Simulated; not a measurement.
# NH₃ (triplet): the correlation ladder at distance H1–H2 along a hydrogen transfer = 1.121 Å, 6-31G, part 2 of 2

Gaussian basis; 6-31G, core rule «outside noble gas», up to 1 orbitals frozen. The steps go on from the part before.

**14. CASSCF and MRCISD+Q, 8 electrons in 7 orbitals**

The input, in.yaml:

```yaml
crystal:
  periodic: [false, false, false]
  atoms:
    - {symbol: H, position_ang: [-2.119721, 0.059434, 0.000000]}
    - {symbol: H, position_ang: [-0.998721, 0.059434, 0.000000]}
    - {symbol: N, position_ang: [0.191279, 0.059434, 0.000000]}
    - {symbol: H, position_ang: [0.460361, -0.944792, 0.000000]}
basis:
  gaussian: {orbitals: 6-31G}
magnetization: {spin_polarized: false, initial_magnetization: 2}
correlation: {method: fic_mrcisd_q, electrons: outside_noble_gas, active_space: {window: {electrons: 8, orbitals: 7}, shells: [{species: H, l: s, shell: 1}, {species: "N", l: s, shell: 2}, {species: "N", l: p, shell: 2}]}}
```

The run is started by

```sh
$ dft run in.yaml --threads 1 --pin off --events-out ev --progress --plain --max-ram 2393MiB
```

What it wrote, cut to the lines that bear on the results:

```text
Functional definition: HF
  name "HF"
  cite "Fock, Z. Phys. 61, 126 (1930) doi:10.1007/BF01340294"
  parent pbe
[...]
337 factors; integrals over basis functions are off by at most 2.1e-8 eV
[...]
mean field -1523.69960295 eV, -55.9949276076 hartree, gradient 7.8e-6 eV, S^2 2.000000; 0 other end points of the search recorded, 0 dependent functions left out
reference -1523.69960295 eV, -55.9949276076 hartree; 6, 4 occupied and 9, 11 virtual orbitals, 337 factors
state -1525.52000665 eV, -56.0618262098 hartree
contracted CI cycle   1: correlation 0.00000000 eV, 0.0000000000 hartree, residual 1.04e1 eV
contracted CI cycle   2: correlation -1.44005413 eV, -0.0529210133 hartree, residual 2.18e0 eV
contracted CI cycle   3: correlation -1.50525388 eV, -0.0553170597 hartree, residual 4.68e-1 eV
contracted CI cycle   4: correlation -1.50841046 eV, -0.0554330620 hartree, residual 1.16e-1 eV
contracted CI cycle   5: correlation -1.50859617 eV, -0.0554398866 hartree, residual 2.64e-2 eV
contracted CI cycle   6: correlation -1.50860654 eV, -0.0554402677 hartree, residual 5.77e-3 eV
contracted CI cycle   7: correlation -1.50860701 eV, -0.0554402851 hartree, residual 1.24e-3 eV
state -1525.52000665 eV, -56.0618262098 hartree; corrected -1527.06357149 eV, -56.1185511714 hartree
Total energy: -1527.06357149 eV, -56.1185511714 hartree
Checks for a lower state left out: starts, orbital_swaps
```

It took 2.2 s on 1 thread of Intel Xeon Platinum 8259CL at 2.50GHz, shared host.

From the report: 600 determinants; active occupations 2.00, 1.97, 1.96, 1.00, 1.00, 0.04, 0.03.

**15. CASSCF and NEVPT2, 8 electrons in 7 orbitals**

The input, in.yaml:

```yaml
crystal:
  periodic: [false, false, false]
  atoms:
    - {symbol: H, position_ang: [-2.119721, 0.059434, 0.000000]}
    - {symbol: H, position_ang: [-0.998721, 0.059434, 0.000000]}
    - {symbol: N, position_ang: [0.191279, 0.059434, 0.000000]}
    - {symbol: H, position_ang: [0.460361, -0.944792, 0.000000]}
basis:
  gaussian: {orbitals: 6-31G}
magnetization: {spin_polarized: false, initial_magnetization: 2}
correlation: {method: sc_nevpt2, electrons: outside_noble_gas, active_space: {window: {electrons: 8, orbitals: 7}, shells: [{species: H, l: s, shell: 1}, {species: "N", l: s, shell: 2}, {species: "N", l: p, shell: 2}]}}
```

The command is unchanged.

What it wrote:

```text
Functional definition: HF
  name "HF"
  cite "Fock, Z. Phys. 61, 126 (1930) doi:10.1007/BF01340294"
  parent pbe
  exchange = exact_x
  correlation = 0
337 factors; integrals over basis functions are off by at most 2.1e-8 eV
mean field evaluation 1: about -1523.1382 eV, gradient 1.1e1 eV
mean field evaluation 2: about -1523.1379 eV, gradient 1.1e1 eV
mean field evaluation 4: about -1523.6244 eV, gradient 2.7e0 eV
mean field evaluation 8: about -1523.6992 eV, gradient 1.5e-1 eV
mean field -1523.69960295 eV, -55.9949276076 hartree, gradient 7.8e-6 eV, S^2 2.000000; 0 other end points of the search recorded, 0 dependent functions left out
reference -1523.69960295 eV, -55.9949276076 hartree; 6, 4 occupied and 9, 11 virtual orbitals, 337 factors
state -1525.52000665 eV, -56.0618262098 hartree
state -1525.52000665 eV, -56.0618262098 hartree; corrected -1526.76514582 eV, -56.1075842304 hartree
Total energy: -1526.76514582 eV, -56.1075842304 hartree
Checks for a lower state left out: starts, orbital_swaps
```

It took 0.84 s on 1 thread of Intel Xeon Platinum 8259CL at 2.50GHz, shared host.

From the report: 600 determinants; active occupations 2.00, 1.97, 1.96, 1.00, 1.00, 0.04, 0.03.

**16. Full CI**

in.yaml: that of step 15 with these lines changed.

```diff
@@ -10,2 +10,2 @@
 magnetization: {spin_polarized: false, initial_magnetization: 2}
-correlation: {method: sc_nevpt2, electrons: outside_noble_gas, active_space: {window: {electrons: 8, orbitals: 7}, shells: [{species: H, l: s, shell: 1}, {species: "N", l: s, shell: 2}, {species: "N", l: p, shell: 2}]}}
+correlation: {method: fci, electrons: outside_noble_gas}
```

The command is unchanged.

What it wrote:

```text
Functional definition: HF
  name "HF"
  cite "Fock, Z. Phys. 61, 126 (1930) doi:10.1007/BF01340294"
  parent pbe
  exchange = exact_x
  correlation = 0
337 factors; integrals over basis functions are off by at most 2.1e-8 eV
mean field evaluation 1: about -1523.1382 eV, gradient 1.1e1 eV
mean field evaluation 2: about -1523.1379 eV, gradient 1.1e1 eV
mean field evaluation 4: about -1523.6244 eV, gradient 2.7e0 eV
mean field evaluation 8: about -1523.6992 eV, gradient 1.5e-1 eV
mean field -1523.69960295 eV, -55.9949276076 hartree, gradient 7.8e-6 eV, S^2 2.000000; 0 other end points of the search recorded, 0 dependent functions left out
mean field evaluation 16: about -1523.9035 eV, gradient 3.6e0 eV
1 core orbitals not correlated: weight in the atoms' cores, before any rotation towards them, 1.000 or more for the frozen orbitals, at most 0.000 for the correlated occupied ones
reference -1523.69960295 eV, -55.9949276076 hartree; 5, 3 occupied and 9, 11 virtual orbitals, 337 factors
state -1527.07546975 eV, -56.1189884242 hartree
Total energy: -1527.07546975 eV, -56.1189884242 hartree
```

Wall time 3.2 s (1 thread of Intel Xeon Platinum 8259CL at 2.50GHz, shared host).

From the report: 493,680 determinants, symmetry A''.

**17. How many determinants matter**

Natural occupations of the FCI state about the gap (report; correlated orbitals 1 to 10): 1.982, 1.965, 1.951, 1.001, 0.993, 0.043, 0.031, 0.013, 0.008, 0.004. The count of effectively unpaired electrons, Σ n²(2 − n)², is 2.03; a single determinant of this spin has 2.

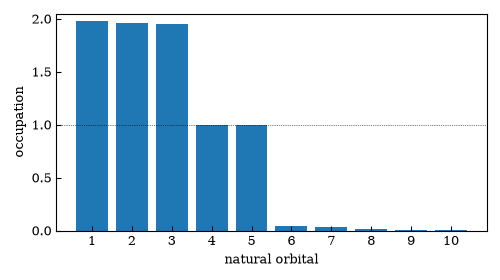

Natural occupations of the FCI state.

**18. The ladder**

The yardstick is full CI for this spin, exact in this basis with these frozen cores. Rows without a time come out of other runs: HF, MP2 and CCSD of CCSD(T), CCSDT of CCSDT(Q), CASSCF and MRCISD of the multireference runs.

Differences are taken before rounding.

| method | energy from the lowest RHF (kcal/mol) | from FCI (kcal/mol) | time |
| --- | --- | --- | --- |
| RHF | 0.00 | +77.85 |  |
| UHF | -9.13 | +68.72 |  |
| RMP2 | -64.12 | +13.73 |  |
| UMP2 | -64.15 | +13.70 |  |
| CISD | -73.55 | +4.30 | 0.48 s |
| RCCSD | -76.53 | +1.32 |  |
| UCCSD | -76.65 | +1.19 |  |
| RCCSD(T) | -77.49 | +0.36 | 0.52 s |
| UCCSD(T) | -77.52 | +0.33 | 0.72 s |
| BCCD(T) | -77.49 | +0.36 | 0.54 s |
| RCCSDT | -77.69 | +0.16 |  |
| UCCSDT | -77.71 | +0.14 |  |
| CISDTQ | -77.78 | +0.07 | 1.4 s |
| RCCSDT(Q) | -77.84 | +0.01 | 2.9 s |
| UCCSDT(Q) | -77.85 | 0.00 | 2.2 s |
| RCCSDTQ | -77.84 | +0.01 | 17 s |
| UCCSDTQ | -77.86 | -0.01 | 18 s |
| CASSCF pair | -21.26 | +56.59 |  |
| NEVPT2 pair | -68.72 | +9.13 | 0.21 s |
| MRCISD pair | -75.20 | +2.65 |  |
| MRCISD+Q pair | -77.34 | +0.50 | 0.54 s |
| CASSCF valence | -41.98 | +35.87 |  |
| NEVPT2 valence | -70.69 | +7.16 | 0.84 s |
| MRCISD valence | -76.77 | +1.08 |  |
| MRCISD+Q valence | -77.58 | +0.27 | 2.2 s |
| FCI | -77.85 | 0 | 3.2 s |

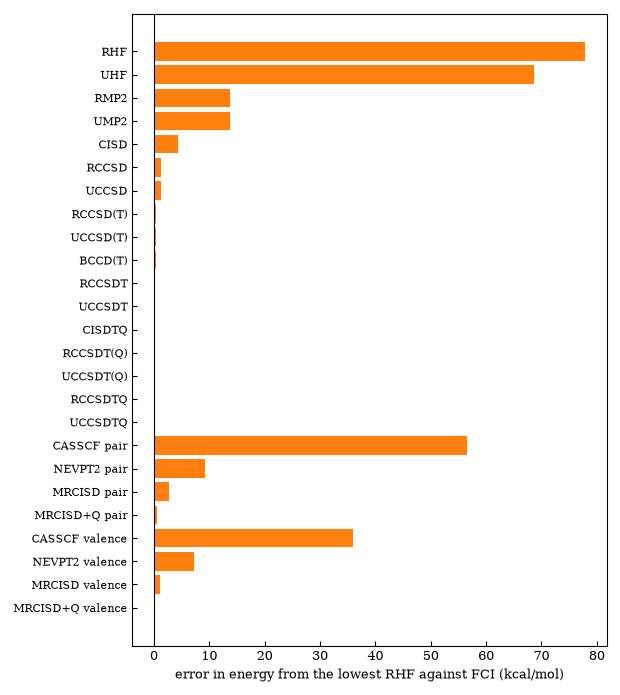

How far each level lands from FCI.

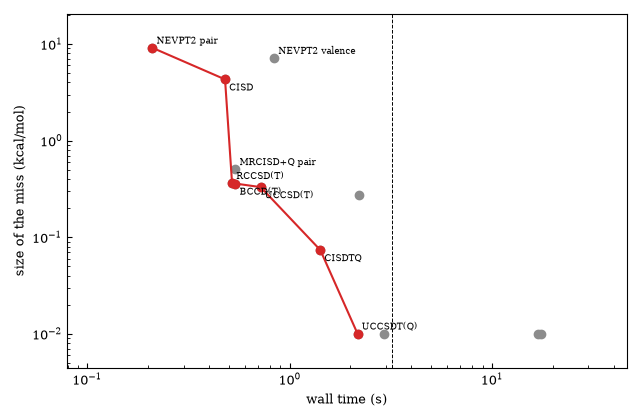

Miss against cost. Red marks the levels that no quicker level drawn beats (of those quicker than the yardstick), and the dashed line is the time of FCI. Only those levels and the largest misses are named. Misses under 0.01 kcal/mol are drawn at that value. Times are from a shared host. Runs this short are mostly start-up, so their order is noise.

**19. Results**

What follows sums up all 2 parts.

| quantity | value |
| --- | --- |
| FCI below the RHF energy | -3.3759 eV |
| RMP2 from FCI | +13.73 kcal/mol |
| UMP2 from FCI | +13.70 kcal/mol |
| RCCSD from FCI | +1.32 kcal/mol |
| RCCSD(T) from FCI | +0.36 kcal/mol |
| UCCSD(T) from FCI | +0.33 kcal/mol |
| RCCSDT(Q) from FCI | +0.01 kcal/mol |
| UCCSDT(Q) from FCI | 0.00 kcal/mol |
| NEVPT2 pair from FCI | +9.13 kcal/mol |
| MRCISD+Q pair from FCI | +0.50 kcal/mol |
| NEVPT2 valence from FCI | +7.16 kcal/mol |
| levels within 1 kcal/mol (43 meV) | RCCSD(T), UCCSD(T), BCCD(T), RCCSDT, UCCSDT, CISDTQ, RCCSDT(Q), UCCSDT(Q), RCCSDTQ, UCCSDTQ, MRCISD+Q pair, MRCISD+Q valence |
| T1 diagnostic | 0.039 |
| effectively unpaired electrons | 2.03 |

What this shows: RCCSD(T) misses by +0.36 kcal/mol, 0.5 % of the correlation energy. One determinant dominates. Of the multireference levels listed MRCISD+Q valence comes nearest in total energy (+0.27 kcal/mol), which doesn't show that its space is the better one. These misses are within one basis, not against nature; the frozen cores of restricted and unrestricted runs differ, which can shift their rows.
